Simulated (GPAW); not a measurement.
## Optical spectrum of MoS2, level by level

How far do the settings move the optical read-outs of MoS2?

Method: DFT, PBE, plane-wave PAW (GPAW data sets), scalar-relativistic, RPA, optical limit, in GPAW 26.7.0.

**1. The structure**

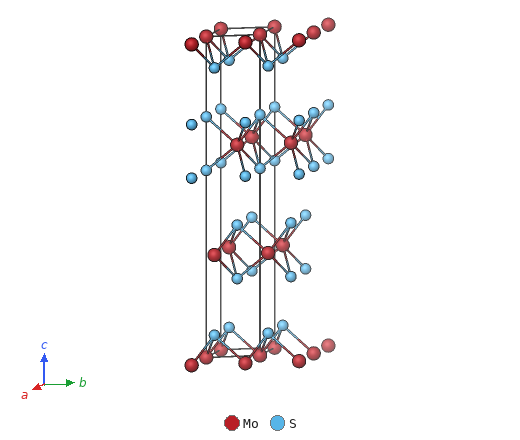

The cell as given, slightly off an axis (molybdenum red, sulfur blue). 2×2×1 cells are drawn. This picture shows the conventional cell, with its axes. Bonds to atoms that aren't drawn are left out. Some periodic images of atoms are drawn too.

**2. Ground state**

The self-consistent density comes first; it also tells whether there is a gap, which decides the occupations and the need for a Drude term.

This step: DFT, PBE, plane-wave PAW (GPAW data sets), scalar-relativistic, ground state (GPAW 26.7.0).

gs.py reads:

```python
from ase import Atoms
from ase.dft.bandgap import bandgap
from gpaw import GPAW, PW, FermiDirac

atoms = Atoms(['Mo', 'S', 'S'],
              cell=[[1.579999999983, 0.912213425310, 6.150000000000],
                    [-1.579999999983, 0.912213425310, 6.150000000000],
                    [0.000000000000, -1.824426850620, 6.150000000000]],
              scaled_positions=[[0.000000000000, 0.000000000000, 0.000000000000],
                                [0.417000000000, 0.417000000000, 0.417000000000],
                                [0.250000000000, 0.250000000000, 0.250000000000]],
              pbc=[True, True, True])
atoms.calc = GPAW(mode=PW(500), xc='PBE', kpts={'size': (8, 8, 8), 'gamma': True},
                  occupations=FermiDirac(0.05), maxiter=150, txt='gs.txt')
print('energy (eV)', atoms.get_potential_energy())
print('Fermi level (eV)', atoms.calc.get_fermi_level())
print('valence electrons', atoms.calc.get_number_of_electrons())
print('gap (eV)', bandgap(atoms.calc, output=None)[0])
print('direct gap (eV)', bandgap(atoms.calc, direct=True, output=None)[0])
atoms.calc.write('gs.gpw')
```

Run with:

```bash
OMP_NUM_THREADS=1 python gs.py
```

Numbers of over 12 decimals in the logs are rounded to 6 here.

The log of the run:

```text
__  _  _
 | _ |_)|_||  |
 |__||  | ||/\| - 26.7.0

Versions:
  Python: 3.12.14
  ASE:    3.29.0
  Numpy:  2.5.5
  Scipy:  1.18.1
  Libxc:  7.0.0

Input parameters:
  mode=PW(ecut=500.0),
  kpts=MonkhorstPack(size=(8, 8, 8), gamma=True),
  maxiter=150,
  occupations=Occupations(name='fermi-dirac', width=0.05, fixmagmom=False),
  xc=XC(name='PBE')

Diagonalizing LCAO Hamiltonian
Converting LCAO to pw mode

       S

[...]
|         18 |        16.432 |     0.000 |
|         19 |        16.823 |     0.000 |

Gap: 1.020 eV
Transition (v -> c):
  (s=0, k=64, n=12, [0.50, 0.50, 0.50]) -> (s=0, k=8, n=13, [0.25, 0.00, -0.12])
Direct/indirect transitions are different
Direct gap: 2.001 eV
Transition at: (s=0, k=22, n=12, [0.38, 0.00, -0.38])

--- standard output ---
energy (eV) -22.047989
Fermi level (eV) 8.777572
valence electrons 26.0
gap (eV) 1.019523
direct gap (eV) 2.000639
[key lines of the parts left out:]
Converged in 10 steps
Free energy:     -22.047990
dipole moment: (-0.000000, -0.000000, -86.181323)  # |e|*Ang
```

The job ended after 2.1 min (1 thread of Arm Neoverse V1, shared host; peak memory 0.24 GiB).

This step gave:

* energy: -22.05 eV
* Fermi energy: 8.778 eV
* gap on the k-mesh: 1.020 eV
* direct gap on the mesh: 2.001 eV
* electrons: 26

There is a gap, 1.02 eV on this mesh (points off the mesh can give less), so no carriers' term is needed.

**3. Bands for the response**

The response needs many more empty bands than the density does.

This step: DFT, PBE, plane-wave PAW (GPAW data sets), scalar-relativistic, bands at fixed density (GPAW 26.7.0).

nscf.py reads:

```python
from ase.dft.bandgap import bandgap
from gpaw import GPAW, FermiDirac

calc = GPAW('gs.gpw').fixed_density(kpts={'size': (12, 12, 12), 'gamma': True}, nbands=46, convergence={'bands': 40},
                                    occupations=FermiDirac(0.001), txt='nscf.txt')
print('gap (eV)', bandgap(calc, output=None)[0])
print('direct gap (eV)', bandgap(calc, direct=True, output=None)[0])
print('top band over the Fermi level (eV)', min(calc.get_eigenvalues(kpt=k)[39] for k in range(len(calc.get_ibz_k_points()))) - calc.get_fermi_level())
calc.write('full.gpw', mode='all')
```

Run with:

```bash
OMP_NUM_THREADS=1 python nscf.py
```

The log of the run:

```text
Diagonalizing LCAO Hamiltonian
Converting LCAO to pw mode
convergence criteria:
- Maximum integral of absolute [eigenst]ate change: 4e-08 eV^2 / valence electron
maximum number of iterations: 150

SCF iterations
|iter     |      energy | eigst |  dens |
|iter:   1||             | +3.40 |       |
|iter:   2||             | +2.05 |       |
|iter:   3||             | +1.13 |       |
[...]
|iter:  12||             | -6.57 |       |
|iter:  13||             | -7.22 |       |
|iter:  14||             | -7.72c|       |
SCF steps: 14
  __  _  _
 | _ |_)|_||  |
 |__||  | ||/\| - 26.7.0

Versions:
  Python: 3.12.14
  ASE:    3.29.0
  Numpy:  2.5.5
  Scipy:  1.18.1
  Libxc:  7.0.0

Input parameters:
  mode=PW(ecut=500.0),
  convergence={'bands': 40},
  gpts=array([35, 35, 35]),
  kpts=MonkhorstPack(size=(12, 12, 12), gamma=True),
  maxiter=150,
  nbands=46,
  occupations=Occupations(name='fermi-dirac', width=0.001, fixmagmom=False),
  parallel={},
  xc=XC(name='PBE')

--- standard output ---
gap (eV) 0.908808
direct gap (eV) 1.691316
top band over the Fermi level (eV) 26.445678
```

The job ended after 16 min (1 thread; peak memory 0.46 GiB).

This step gave:

```
gap on the k-mesh      : 0.9088 eV
direct gap on the mesh : 1.691 eV
```

**4. Dielectric function, RPA**

Local fields let the induced charge screen the field inside the cell, which as a rule lowers ε, most along directions where the density is uneven.

This step: DFT, PBE, plane-wave PAW (GPAW data sets), scalar-relativistic, RPA, optical limit (GPAW 26.7.0).

df.py reads:

```python
from gpaw.response.df import DielectricFunction

df = DielectricFunction('full.gpw', frequencies={'type': 'nonlinear', 'domega0': 0.03, 'omega2': 8},
                        ecut=60,
                        eta=0.15,
                        nbands=40,
                        txt='df.txt')
for direction in ['x', 'z']:
    df.get_dielectric_function(xc='RPA', direction=direction, filename=f'df_{direction}.csv')
```

Run with:

```bash
OMP_NUM_THREADS=1 python df.py
```

The log of the run:

```text
Using integrator: PointIntegrator
NonLinearFrequencyDescriptor(from 0.000 to 90.926 eV, 532 points)
Nonperiodic BCs:  [False False False]
Using integrator: PointIntegrator
NonLinearFrequencyDescriptor(from 0.000 to 90.926 eV, 532 points)
Nonperiodic BCs:  [False False False]

Calculating chi0 body with:
    Ground state adapter containing:
    Number of spins: 1
    Number of kpoints: 1728
    Number of irreducible kpoints: 189
    Number of completely occupied states: 13
    Number of partially occupied states: 13

    Linear response parametrization:
    q_c: [0.0, 0.0, 0.0]
[...]
Calculating chi0 optical extensions with:
    Ground state adapter containing:
    Number of spins: 1
    Number of kpoints: 1728
    Number of irreducible kpoints: 189
    Number of completely occupied states: 13
    Number of partially occupied states: 13

    Linear response parametrization:
    Number of frequency points: 532
    Planewave cutoff: 60.0
    Number of bands: 40
    Number of planewaves: 43
    Broadening (eta): 0.15
Integrating chi0 head and wings.

Symmetries of q_c:
    Direct symmetries (Uq -> q): 6
    Indirect symmetries (TUq -> q): 6
In total 12 allowed symmetries.

189 groups of equivalent kpoints. 89.0625% reduction.

Integral kind: spectral function wings
```

Wall time 2.4 min (1 thread); peak memory 0.33 GiB.

Read-outs, printed or worked out from the files:

- electronic dielectric constant ε∞, mean over x, y and z (by symmetry where fewer were run): 11.02
- main peak of Im epsilon, first axis: 2.924 eV

The Im ε has structure finer than the step of the table below, so its rows give means over 1 eV, whole bins alone (the curve runs from 0 to 21.9 eV). Peaks (eV: height): E ∥ x 2.9: 23.7; E ∥ z 2.5: 4.40, 10.2: 6.00.

Values under the direct gap are tails of Lorentzian lines. The Im ε by photon energy; means over each step:

```csv
photon energy (eV),E ∥ x,E ∥ z
1,0.624,0.0928
2,6.15,1.12
3,19.1,3.59
4,13.5,2.75
5,10.2,2.76
6,6.95,2.71
7,4.98,2.67
8,2.94,3.01
9,2.42,4.31
10,3.59,5.65
11,3.72,5.43
12,3.01,5.11
13,2.27,3.47
14,1.85,2.98
15,1.55,2.04
16,1.13,1.80
17,0.894,1.60
18,0.938,1.30
19,0.839,0.889
20,0.689,0.902
21,0.518,0.623
```

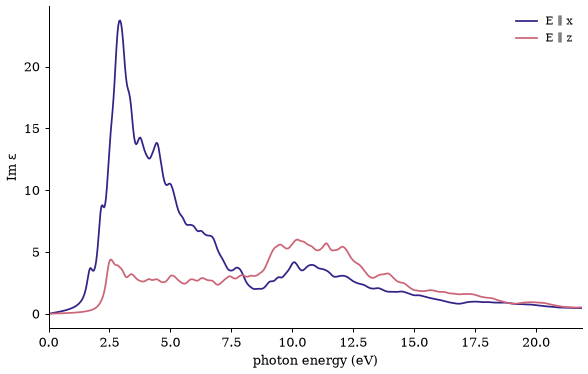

Im ε against photon energy.

**5. ALDA kernel**

ALDA on top of RPA lets exchange and correlation respond too.

This step: DFT, PBE, plane-wave PAW (GPAW data sets), scalar-relativistic, linear-response TDDFT with the ALDA kernel, optical limit (GPAW 26.7.0).

Changes to df.py since step 4:

```diff
@@ -8,2 +8,2 @@
 for direction in ['x', 'z']:
-    df.get_dielectric_function(xc='RPA', direction=direction, filename=f'df_{direction}.csv')
+    df.get_dielectric_function(xc='ALDA', direction=direction, filename=f'df_{direction}.csv')
```

Run with:

```bash
OMP_NUM_THREADS=1 python df.py
```

The log of the run:

```text
Using integrator: PointIntegrator
NonLinearFrequencyDescriptor(from 0.000 to 90.926 eV, 532 points)
Nonperiodic BCs:  [False False False]
Using integrator: PointIntegrator
NonLinearFrequencyDescriptor(from 0.000 to 90.926 eV, 532 points)
Nonperiodic BCs:  [False False False]

Calculating chi0 body with:
    Ground state adapter containing:
    Number of spins: 1
    Number of kpoints: 1728
    Number of irreducible kpoints: 189
    Number of completely occupied states: 13
    Number of partially occupied states: 13

    Linear response parametrization:
    q_c: [0.0, 0.0, 0.0]
[...]
Calculating chi0 optical extensions with:
    Ground state adapter containing:
    Number of spins: 1
    Number of kpoints: 1728
    Number of irreducible kpoints: 189
    Number of completely occupied states: 13
    Number of partially occupied states: 13

    Linear response parametrization:
    Number of frequency points: 532
    Planewave cutoff: 60.0
    Number of bands: 40
    Number of planewaves: 43
    Broadening (eta): 0.15
Integrating chi0 head and wings.

Symmetries of q_c:
    Direct symmetries (Uq -> q): 6
    Indirect symmetries (TUq -> q): 6
In total 12 allowed symmetries.

189 groups of equivalent kpoints. 89.0625% reduction.

Integral kind: spectral function wings
```

It took 2.7 min on 1 thread; peak memory 0.7 GiB.

Read-outs, printed or worked out from the files:

```
electronic dielectric constant ε∞, mean over x, y and z (by symmetry where fewer were run) : 11.32
main peak of Im epsilon, first axis                                                        : 2.888 eV
```

The runs together, line E ∥ x. Table of Im ε, E ∥ x by photon energy; read off at these points:

```csv
photon energy (eV),base run,ALDA kernel
0.0,0,0
2.0,5.06,5.50
2.9,23.7,24.1
4.0,12.9,13.2
6.0,6.98,7.13
8.0,3.05,2.95
10.0,4.05,4.23
12.0,3.07,3.21
14.0,1.78,1.88
16.0,1.14,1.21
18.0,0.944,0.959
20.0,0.696,0.596
```

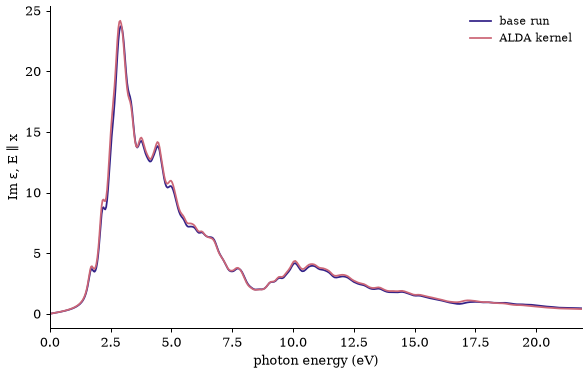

Im ε, E ∥ x against photon energy.

ε∞ goes from 11.0 to 11.3 and the main peak goes from 2.92 to 2.89 eV, at about the same cost with the bands' step included (this step alone took 2.7 min, against 2.4 min).

**6. What came out**

```yaml
electronic_dielectric_constant_eps_infinity_mean_over_x_y_and_z_by_symmetry_where_fewer_were_run_rpa: 11.0
main_peak_of_im_epsilon_first_axis: 2.92 eV
```

ε∞ moves in “ALDA kernel” (+3 %). On the mesh the gap is 0.91 eV and the least direct gap 1.69 eV, so on this mesh the band edges lie at different points. In the base spectrum excitons and phonon-assisted transitions are missing; PBE gaps are as a rule too small, which pulls the onset down and ε∞ up. The sum runs over mesh points, so small or evenly spaced maxima can still be ripples of the mesh. In this version of GPAW the matrix elements of the optical limit are incomplete, which can lower ε − 1 by up to a tenth where first-row anions or d states rule, and shift it by more in d metals.

[Machine, clock and banner lines and Python warnings are left out of the logs.]

[Logs are printed without paths, hosts, clocks, repeated set-up lines and the standing remarks that a program may print on its own settings, such as how far it seeks lower states.]

[Hosts, paths, dates, database ids (printed as entryN), source tags and the programs' standing remarks are cut or masked in the printed files.]
